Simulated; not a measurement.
**Lattice dynamics of NbB2 (P6/mmm)**

How does NbB2 (P6/mmm) vibrate, and is this structure a minimum?

Program: an electronic-structure code. Level of theory: DFT PBEsol, scalar-relativistic, plane waves, PAW. Results are calculated unless marked as measured.

## Step 1: The structure

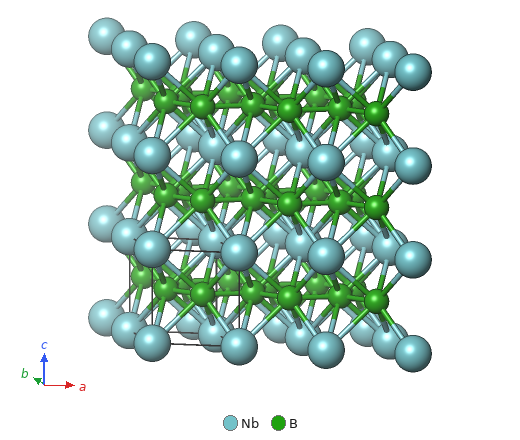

Start, viewed slightly off an axis; niobium teal, boron green. 3×2×3 cells are drawn. Some periodic images of atoms are drawn too.

## Step 2: Bringing the structure to rest

Harmonic phonons are second derivatives at a point where the forces vanish, and they are wanted at zero stress, so atoms and cell are relaxed first.

File input.yaml:

```yaml
crystal:
  lattice:
    - [3.11, 0.0, 0.0]
    - [-1.555, 2.6933390058, 0.0]
    - [0.0, 0.0, 3.27]
  atoms:
    - { symbol: Nb, position: [0.0, 0.0, 0.0] }
    - { symbol: B, position: [0.3333333333, 0.6666666667, 0.5] }
    - { symbol: B, position: [0.6666666667, 0.3333333333, 0.5] }
kpoints:
  mp_grid: { grid: [18, 18, 16] }
hamiltonian:
  xc: pbesol
scf:
  occupations: { method: gaussian, width: 0.1 }
output:
  forces: true
  stress: true
  eigenvalues: true
relax:
  adjacent_minimum: "off"
  f_tol: 0.005
  max_steps: 80
  cell: { stress_tol: 0.05 }
```

Run with:

```bash
$ dft run input.yaml --threads 4 --pin off --max-ram 14336MiB --backend cpu --events-out ev --progress --plain --runs-dir out
```

Numbers of over 12 decimals in the logs are rounded to 6 here.

What it wrote:

```text
Engine: dft, aarch64-unknown-linux-gnu
Pseudopotentials: kind: paw
Pseudopotential: Nb, paw, valence charge 13, recommended cutoff 420 eV (normal), Nb.paw
Pseudopotential: B, paw, valence charge 3, recommended cutoff 420 eV (normal), B.paw
Functional definition: PBEsol
  exchange = pbesol_x
  correlation = pbesol_c
Crystal: 3 atoms, lattice volume = 27.390 Å³
Basis set: ecut = 420 eV, 551 PW (Γ), exchange–correlation on 48×48×48 points (8 copies of the dense FFT grid, shifted against one another)
Bands: 14, of which v1, the nominal top of the filled ones, is band 10 counted from 1 (9 counted from 0)
Symmetry: 24 space group operations
Space group: P6/mmm (ITA 191), of the structure as read, at distance tolerance 3.0e-5 Å
k-points: 333 of 5184
Non-local potential: Nb, projectors of the file, l = 0: 3, l = 1: 2, l = 2: 2, l = 3: 1
Non-local potential: B, projectors of the file, l = 0: 2, l = 1: 2, l = 2: 1
PAW form: soft (Blöchl's): semilocal exchange-correlation on the pseudo side does not see the compensation charge
PAW frozen core: Nb, regenerated for the run's functional, and the local potential with it (the file was generated under x = pbe(κ = 0.804, μ = 0.219515), c = pbe(β = 0.066725))
PAW frozen core: B, regenerated for the run's functional, and the local potential with it (the file was generated under x = pbe(κ = 0.804, μ = 0.219515), c = pbe(β = 0.066725))
PAW one-centre angular grid: Nb, 590 points (default); XC on 64 Gauss nodes
PAW one-centre angular grid: B, 110 points (default); XC on 64 Gauss nodes
Initial density: superposition of atomic densities (neutral atoms: chi_scale 0, normalization atom), corrected by the library's trained network
Initial wavefunctions: pseudopotential atomic-orbital guess
Functional: x = pbesol(κ = 0.804, μ = 0.123457), c = pbesol(β = 0.046)
SCF iter   1: F=—  HF=-4803.156341 eV  |F-HF|=—  |Δ(HF+E_count)|=         —  Δρ=4.59e-3  dr2=8.11e-3  ethr=1.77e-3  ⟨swp⟩=5.2  Hψ=24931  notcnv=0
preconditioner: auto → none  [metal: Δε(μ)=0.004 eV  Ē_g=9.432 eV  σ=0.100 eV  W_gap=0.02  n_scr=8 (ndim 8)  ℏωp=23.5 eV  f_vac=0.000  D(μ)=1.04/eV (n_scr^D=8)  sad-step TF]
SCF iter   2: F=—  HF=-4803.155097 eV  |F-HF|=—  |Δ(HF+E_count)|=   1.24e-3  Δρ=3.21e-3  dr2=4.66e-3  ethr=4.27e-5  ⟨swp⟩=1.0  Hψ=7360  notcnv=0
SCF iter   3: F=—  HF=-4803.153885 eV  |F-HF|=—  |Δ(HF+E_count)|=   1.21e-3  Δρ=7.84e-4  dr2=9.16e-5  ethr=2.45e-5  ⟨swp⟩=2.0  Hψ=6233  notcnv=0
SCF iter   4: F=—  HF=-4803.153853 eV  |F-HF|=—  |Δ(HF+E_count)|=   3.20e-5  Δρ=1.93e-4  dr2=3.52e-6  ethr=4.82e-7  ⟨swp⟩=2.0  Hψ=7687  notcnv=0
SCF iter   5: F=—  HF=-4803.153852 eV  |F-HF|=—  |Δ(HF+E_count)|=   3.82e-7  Δρ=3.15e-5  dr2=1.80e-7  ethr=1.85e-8  ⟨swp⟩=2.7  Hψ=7299  notcnv=0
SCF iter   6: F=-4803.153852 eV  HF=-4803.153852 eV  |F-HF|=1.03e-8  |Δ(HF+E_count)|=   7.15e-8  Δρ=1.01e-5  dr2=1.44e-8  ethr=5.26e-10  ⟨swp⟩=5.3  Hψ=16394  notcnv=0
SCF 1 converged in 6 iterations: F = -4803.153852 eV  dr2 = 1.44e-8
  greatest PAW one-centre occupation: 0.998 electrons in one spin orbital (limit 2), on the Nb atom at site 0 (counted from 0), in its partial waves of l = 0
relax step   1: F+E_penalty+E_count = -4803.15385227 eV  Δ(F+E_penalty+E_count) = +0.000e0 eV  max|allowed force component| = 3.084e-16 eV/Å  Δτ_max = 0.0000 Å  P = -1.230 GPa  Ω = 27.390 Å³  (6 SCF iters, dr2 threshold 1.00e-7 eV, accepted)
Crystal: 3 atoms, lattice volume = 27.331 Å³
Initial density: handed on by an earlier stage of this run
Initial wavefunctions: those handed on with the density
iter 1 solved again at ethr=4.28e-6 eV; its pass at ethr=3.10e-3 eV (dr2=8.13e-4 eV) is discarded
SCF iter   1: F=—  HF=-4803.156517 eV  |F-HF|=—  |Δ(HF+E_count)|=         —  Δρ=1.55e-3  dr2=8.24e-4  ethr=4.28e-6  ⟨swp⟩=1.6  Hψ=29444  notcnv=0
preconditioner: auto → none  [metal: Δε(μ)=0.012 eV  Ē_g=9.465 eV  σ=0.100 eV  W_gap=0.07  n_scr=8 (ndim 8)  ℏωp=23.6 eV  f_vac=0.000  D(μ)=0.97/eV (n_scr^D=8)]
SCF iter   2: F=—  HF=-4803.156295 eV  |F-HF|=—  |Δ(HF+E_count)|=   2.22e-4  Δρ=5.85e-4  dr2=1.15e-4  ethr=4.28e-6  ⟨swp⟩=2.0  Hψ=5967  notcnv=0
SCF iter   3: F=—  HF=-4803.156266 eV  |F-HF|=—  |Δ(HF+E_count)|=   2.93e-5  Δρ=6.68e-5  dr2=1.01e-6  ethr=6.07e-7  ⟨swp⟩=2.1  Hψ=5968  notcnv=0
iter 4 did not close the SCF: its close was put off for the readings that it lacked (scf_convergence_deferred on its scf_iter line)
SCF iter   4: F=-4803.156266 eV  HF=-4803.156266 eV  |F-HF|=4.27e-9  |Δ(HF+E_count)|=   2.01e-7  Δρ=1.65e-5  dr2=2.63e-8  ethr=5.31e-9  ⟨swp⟩=2.4  Hψ=6994  notcnv=0
iter 5 did not close the SCF: its close was put off for the readings that it lacked (scf_convergence_deferred on its scf_iter line)
SCF iter   5: F=-4803.156266 eV  HF=-4803.156266 eV  |F-HF|=2.91e-11  |Δ(HF+E_count)|=   7.35e-9  Δρ=1.49e-6  dr2=2.15e-10  ethr=1.38e-10  ⟨swp⟩=2.1  Hψ=7792  notcnv=0
SCF iter   6: F=-4803.156266 eV  HF=-4803.156266 eV  |F-HF|=9.09e-13  |Δ(HF+E_count)|=  1.00e-11  Δρ=1.25e-7  dr2=1.45e-12  ethr=1.13e-12  ⟨swp⟩=1.1  Hψ=14461  notcnv=0
the search or the solves at the SCF's close seem to have found levels that the self-consistency loop had missed (the run counts 1). By its estimate they hold under 1e-12 electrons; where the run keeps them, the occupations were computed again with them
SCF 2 converged in 6 iterations: F = -4803.156266 eV  dr2 = 1.45e-12
relax step   2: F+E_penalty+E_count = -4803.15626571 eV  Δ(F+E_penalty+E_count) = -2.413e-3 eV  max|allowed force component| = 1.665e-16 eV/Å  Δτ_max = 0.0000 Å  P = -0.414 GPa  Ω = 27.331 Å³  energy of the carried Pulay correction = +8.202e-5 eV  (6 SCF iters, dr2 threshold 3.00e-7 eV, accepted)
Crystal: 3 atoms, lattice volume = 27.291 Å³
iter 1 solved again at ethr=2.58e-7 eV; its pass at ethr=3.10e-3 eV (dr2=4.90e-5 eV) is discarded
SCF iter   1: F=—  HF=-4803.156372 eV  |F-HF|=—  |Δ(HF+E_count)|=         —  Δρ=3.03e-4  dr2=4.76e-5  ethr=2.58e-7  ⟨swp⟩=1.0  Hψ=24846  notcnv=0
preconditioner: auto → none  [metal: Δε(μ)=0.006 eV  Ē_g=9.472 eV  σ=0.100 eV  W_gap=0.03  n_scr=8 (ndim 8)  ℏωp=23.6 eV  f_vac=0.000  D(μ)=0.97/eV (n_scr^D=8)]
SCF iter   2: F=—  HF=-4803.156364 eV  |F-HF|=—  |Δ(HF+E_count)|=   8.03e-6  Δρ=1.21e-4  dr2=7.04e-6  ethr=2.51e-7  ⟨swp⟩=1.3  Hψ=5082  notcnv=0
iter 3 did not close the SCF: its close was put off for the readings that it lacked (scf_convergence_deferred on its scf_iter line)
SCF iter   3: F=-4803.156362 eV  HF=-4803.156362 eV  |F-HF|=1.15e-8  |Δ(HF+E_count)|=   1.94e-6  Δρ=1.28e-5  dr2=2.85e-8  ethr=3.71e-8  ⟨swp⟩=2.1  Hψ=5987  notcnv=0
iter 4 did not close the SCF: its close was put off for the readings that it lacked (scf_convergence_deferred on its scf_iter line)
SCF iter   4: F=-4803.156362 eV  HF=-4803.156362 eV  |F-HF|=1.66e-10  |Δ(HF+E_count)|=   2.54e-9  Δρ=2.69e-6  dr2=9.52e-10  ethr=1.50e-10  ⟨swp⟩=2.4  Hψ=7136  notcnv=0
iter 5 did not close the SCF: its close was put off for the readings that it lacked (scf_convergence_deferred on its scf_iter line)
SCF iter   5: F=-4803.156362 eV  HF=-4803.156362 eV  |F-HF|=9.09e-12  |Δ(HF+E_count)|=  3.27e-11  Δρ=4.11e-7  dr2=2.10e-11  ethr=5.01e-12  ⟨swp⟩=2.7  Hψ=7662  notcnv=0
SCF iter   6: F=-4803.156362 eV  HF=-4803.156362 eV  |F-HF|=9.09e-13  |Δ(HF+E_count)|=  9.09e-13  Δρ=6.28e-8  dr2=2.68e-13  ethr=1.00e-12  ⟨swp⟩=1.0  Hψ=10778  notcnv=0
SCF 3 converged in 6 iterations: F = -4803.156362 eV  dr2 = 2.68e-13
relax step   3: F+E_penalty+E_count = -4803.15636190 eV  Δ(F+E_penalty+E_count) = -9.620e-5 eV  max|allowed force component| = 3.269e-16 eV/Å  Δτ_max = 0.0000 Å  P = +0.039 GPa  Ω = 27.291 Å³  energy of the carried Pulay correction = +1.305e-4 eV  (6 SCF iters, dr2 threshold 3.00e-7 eV, accepted)
[...]
relax step   4: F+E_penalty+E_count = -4803.15623140 eV  Δ(F+E_penalty+E_count) = +1.305e-4 eV  max|allowed force component| = 2.837e-16 eV/Å  Δτ_max = 0.0000 Å  P = +0.035 GPa  Ω = 27.291 Å³  stress off target by 5.02e-2 GPa  SCF on the basis re-selected at this cell (its energy is not comparable with the rows above)  (8 SCF iters)
[...]
relax step   5: F+E_penalty+E_count = -4803.15622801 eV  Δ(F+E_penalty+E_count) = +3.389e-6 eV  max|allowed force component| = 5.736e-16 eV/Å  Δτ_max = 0.0000 Å  P = -0.000 GPa  Ω = 27.294 Å³  energy of the carried Pulay correction = -3.855e-6 eV  (7 SCF iters, dr2 threshold 6.31e-9 eV, accepted)
iter 1 solved again at ethr=3.92e-8 eV; its pass at ethr=3.10e-3 eV (dr2=7.45e-6 eV) is discarded
SCF iter   1: F=—  HF=-4803.156230 eV  |F-HF|=—  |Δ(HF+E_count)|=         —  Δρ=5.13e-7  dr2=3.46e-11  ethr=3.92e-8  ⟨swp⟩=3.0  Hψ=36856  notcnv=0
eigensolver tolerance schedule: the retry pair's looser diagonalisation over-reported the residual by 215557.26 of it (diagonalisation noise at an unbounded share of the residual, at the tolerance the schedule requests for it); recorded, not acted on — ethr = c·dr2/N_el stays at c = 1.0e-1
SCF iter   2: F=—  HF=-4803.156233 eV  |F-HF|=—  |Δ(HF+E_count)|=   3.07e-6  Δρ=3.06e-7  dr2=2.02e-11  ethr=1.00e-12  ⟨swp⟩=3.0  Hψ=10180  notcnv=0
iter 3 did not close the SCF: its close was put off for the readings that it lacked (scf_convergence_deferred on its scf_iter line)
SCF iter   3: F=-4803.156233 eV  HF=-4803.156233 eV  |F-HF|=3.64e-12  |Δ(HF+E_count)|=  1.82e-12  Δρ=2.07e-7  dr2=6.41e-12  ethr=1.00e-12  ⟨swp⟩=1.0  Hψ=4662  notcnv=0
iter 4 did not close the SCF: its close was put off for the readings that it lacked (scf_convergence_deferred on its scf_iter line)
SCF iter   4: F=-4803.156233 eV  HF=-4803.156233 eV  |F-HF|=9.09e-13  |Δ(HF+E_count)|=  1.82e-12  Δρ=6.25e-8  dr2=1.48e-12  ethr=1.00e-12  ⟨swp⟩=1.0  Hψ=4662  notcnv=0
iter 5 did not close the SCF: its close was put off for the readings that it lacked (scf_convergence_deferred on its scf_iter line)
SCF iter   5: F=-4803.156233 eV  HF=-4803.156233 eV  |F-HF|=9.09e-13  |Δ(HF+E_count)|=  9.09e-13  Δρ=3.19e-8  dr2=3.60e-13  ethr=1.00e-12  ⟨swp⟩=1.0  Hψ=4662  notcnv=0
iter 6 did not close the SCF: its close was put off for the readings that it lacked (scf_convergence_deferred on its scf_iter line)
SCF iter   6: F=-4803.156233 eV  HF=-4803.156233 eV  |F-HF|=1.82e-12  |Δ(HF+E_count)|=  1.82e-12  Δρ=1.95e-8  dr2=1.45e-13  ethr=1.00e-12  ⟨swp⟩=1.0  Hψ=4662  notcnv=0
SCF iter   7: F=-4803.156233 eV  HF=-4803.156233 eV  |F-HF|=0.00e0  |Δ(HF+E_count)|=  9.09e-13  Δρ=9.53e-9  dr2=3.37e-14  ethr=1.00e-12  ⟨swp⟩=2.5  Hψ=14112  notcnv=0
SCF 6 converged in 7 iterations: F = -4803.156233 eV  dr2 = 3.37e-14
relax step   6: F+E_penalty+E_count = -4803.15623273 eV  Δ(F+E_penalty+E_count) = -4.716e-6 eV  max|allowed force component| = 5.736e-16 eV/Å  Δτ_max = 0.0000 Å  P = +0.000 GPa  Ω = 27.294 Å³  stress off target by 5.35e-4 GPa  SCF on the basis re-selected at this cell (its energy is not comparable with the rows above)  (7 SCF iters)
basis re-selected at this cell: Δ(F+E_penalty+E_count) = -4.716e-6 eV, ΔP = +0.000 GPa vs the last step (what re-selecting the basis moved, of the pressure what is left beyond the Pulay correction that the steps carried, after the strain that the cell walked since its last selection, with what the two solves' SCF thresholds leave and, on support functions, any second-order correction that the steps lacked; it is no m [...]
SCF converged after 7 iterations
Free energy (F): -4803.156233 eV
Harris-Foulkes:  -4803.156233 eV  (|F-HF|=0.00e0)
Internal energy: -4803.151392 eV  (E = F + TS)
E sigma→0 (E₀):  -4803.153812 eV
Entropy (-TS):   -0.004841 eV (-1.614 meV/atom)
Fermi energy:    18.684708 eV
--- Per-component energies (eV) ---
  E_band       = -15.388188
  E_kinetic    = 498.617954
  E_local      = -700.903667  (includes V_loc(G=0)·N_el)
  E_nonlocal   = 142.387871
  E_hartree    = 225.678236
  E_xc         = -241.730373
  E_vxc        = -293.048684  (∫ρ·V_xc dr)
  E_paw        = -3168.502330  (= ΣΔE_a)
  E_vpaw       = -113.798133  (= ΣTr[D̂ρ^β])
  E_aug_tail   = 0.000004  (compensation charges beyond the density's cutoff)
  E_ewald      = -1558.917217
  E_core_change = 0.218131  (= ΣΔE_core)
  E_smearing   = -0.004841  (= −TS)
  E_closure    = 0.000000  (closes the sum)
  Σ components = -4803.156233   (vs F -4803.156233, Δ=0.00e0)
--- Forces (eV/Å), atoms counted from 1 ---
  atom   1  Nb     0.00000000    -0.00000000     0.00000000
  atom   2  B     -0.00000000     0.00000000     0.00000000
  atom   3  B     -0.00000000    -0.00000000    -0.00000000
  max |Σ_I F_I| component: 3.70e-17 eV/Å
--- Stress (GPa, compression-positive) ---
       -0.000091      -0.000000      -0.000000
        0.000000      -0.000091      -0.000000
       -0.000000      -0.000000       0.000535
  P = ⅓ Tr σ = 0.0001 GPa (0.001 kbar)
--- Band table (eV; the first three rows and the last of 333) ---
  k-point 0: bands = [... 6 lower, 14.2363, 14.2943, 15.5496, 19.9237, 19.9237, 21.8837, 21.8837, 22.9063]
  k-point 1: bands = [... 6 lower, 14.2812, 14.2812, 15.7996, 19.6429, 19.6429, 21.7374, 21.7374, 22.9590]
  k-point 2: bands = [... 6 lower, 14.4153, 14.4153, 16.2999, 19.0529, 19.0529, 21.3296, 21.3296, 22.9465]
  k-point 332: bands = [... 6 lower, 12.4717, 14.2815, 14.2815, 20.9488, 23.3832, 23.3832, 23.8053, 23.8053]
--- Relaxed structure (4 steps of the walk, 4 accepted, 2 SCFs on fresh bases) ---
  F+E_penalty+E_count = -4803.15623273 eV   max|allowed force component| = 5.736e-16 eV/Å   (the final SCF, on the basis selected at the relaxed cell)
  cell:  # Å, volume = 27.2939 Å³
    - [3.095548, 0, 0]
    - [-1.547774, 2.680823, 0]
    - [0, 0, 3.288975]
  atoms:
    - { symbol: Nb, position: [0, 0, 0] }
    - { symbol: B, position: [0.333333, 0.666667, 0.5] }
    - { symbol: B, position: [0.666667, 0.333333, 0.5] }
```

Run time: 9.6 s. Hardware: 4 threads of Arm Neoverse V2, shared host; peak memory 0.43 GiB; 36 s of CPU time.

Step by step:

```
step  energy less that of the first step (eV)  largest force component (eV/Å)  pressure (GPa)  volume (Å³)
   1                                   0.0000                          0.0000           -1.23        27.39
   2                                  -0.0024                          0.0000           -0.41        27.33
   3                                  -0.0025                          0.0000            0.04        27.29
  4*                                  -0.0024                          0.0000            0.04        27.29
   5                                  -0.0024                          0.0000            0.00        27.29
  6*                                  -0.0024                          0.0000            0.00        27.29
```

Relaxation steps marked * repeat the geometry before them on a plane-wave basis chosen anew for their cell, so energy and pressure can jump there.

Forces are held to the 24 operations that the run works with; a distortion that breaks them can't arise in this run.

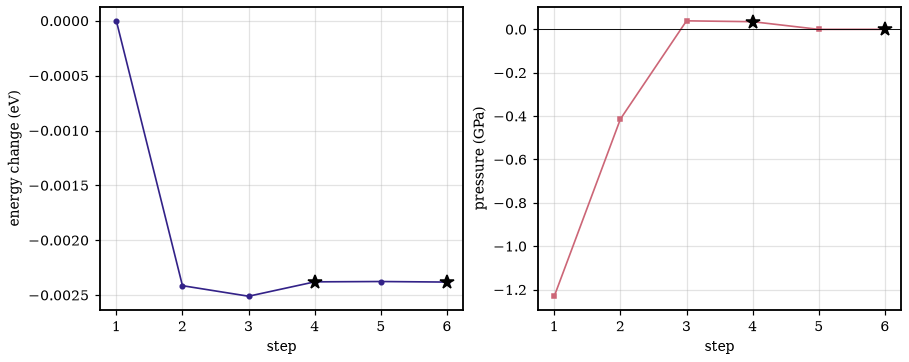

Energy and pressure along the relaxation. Stars mark steps on a basis chosen anew.

```
conventional cell, symmetrised  before  after  change
                         a (Å)   3.110  3.096  -0.5 %
                         b (Å)   3.110  3.096  -0.5 %
                         c (Å)   3.270  3.289  +0.6 %
              volume (Å³/atom)    9.13   9.10  -0.4 %
```

Final coordinates:

```xyz
3
Lattice="3.0955 0.0000 0.0000 -1.5478 2.6808 0.0000 0.0000 0.0000 3.2890" Properties=species:S:1:pos:R:3 pbc="T T T"
Nb    0.0000    0.0000    0.0000
B     0.0000    1.7872    1.6445
B     1.5478    0.8936    1.6445
```

Numbers from this step:

```yaml
pressure: 1.18e-4 GPa
volume_per_atom: 9.098 Å³
gap_on_the_k_mesh: 0 eV
```

In this step the volume went from 9.13 to 9.10 Å³/atom.

## Step 3: Tight relaxation

Phonons need a cell at rest on their own settings, so the relaxation is repeated with tight tolerances on forces and stress on the k mesh and occupations of the first response run.

input.yaml, the sections that differ from step 2:

```yaml
crystal:
  lattice:
    - [3.0955477212, 0.0, 0.0]
    - [-1.5477738606, 2.6808229652, 0.0]
    - [0.0, 0.0, 3.2889754036]
  atoms:
    - { symbol: Nb, position: [0.0, 0.0, 0.0] }
    - { symbol: B, position: [0.3333333333, 0.6666666667, 0.5] }
    - { symbol: B, position: [0.6666666667, 0.3333333333, 0.5] }
scf:
  occupations: { method: methfessel_paxton, width: 0.2 }
relax:
  adjacent_minimum: "off"
  f_tol: 0.001
  max_steps: 60
  cell: { stress_tol: 0.01 }
# kpoints, hamiltonian, output: as in step 2
```

What it wrote:

```text
[...]
Crystal: 3 atoms, lattice volume = 27.294 Å³
Basis set: ecut = 420 eV, 551 PW (Γ), exchange–correlation on 48×48×48 points (8 copies of the dense FFT grid, shifted against one another)
Bands: 14, of which v1, the nominal top of the filled ones, is band 10 counted from 1 (9 counted from 0)
Symmetry: 24 space group operations
[...]
k-points: 333 of 5184
[...]
--- Relaxed structure (3 steps of the walk, 3 accepted, 1 SCFs on fresh bases) ---
[...]
cell:  # Å, volume = 27.2913 Å³
    - [3.095811, 0.0, 0.0]
    - [-1.547905, 2.681051, 0.0]
    - [0.0, 0.0, 3.288099]
  atoms:
    - { symbol: Nb, position: [0, 0.0, 0.0] }
    - { symbol: B, position: [0.333333, 0.666667, 0.500000] }
    - { symbol: B, position: [0.666667, 0.333333, 0.500000] }
[key lines of the parts left out:]
SCF converged after 4 iterations
Free energy (F): -4803.153699 eV
Fermi energy:    18.689623 eV
P = ⅓ Tr σ = 0.0021 GPa (0.021 kbar)
```

Wall time 6.3 s (4 threads); peak memory 0.43 GiB.

Little changed from the start: no atom moved by 0.005 Å and no cell edge by 0.1 %.

This step gave:

- pressure: 0.002123 GPa
- volume per atom: 9.097 Å³

The forces vanish by symmetry and the pressure is 0.002 GPa, within the tolerances set. The cell now holds 9.10 Å³/atom.

[end of part 1 of 2]

[Logs are printed without paths, hosts, clocks, repeated set-up lines and the standing remarks that a program may print on its own settings, such as how far it seeks lower states.]

[Hosts, paths, dates, database ids (printed as entryN), source tags and the programs' standing remarks are cut or masked in the printed files.]
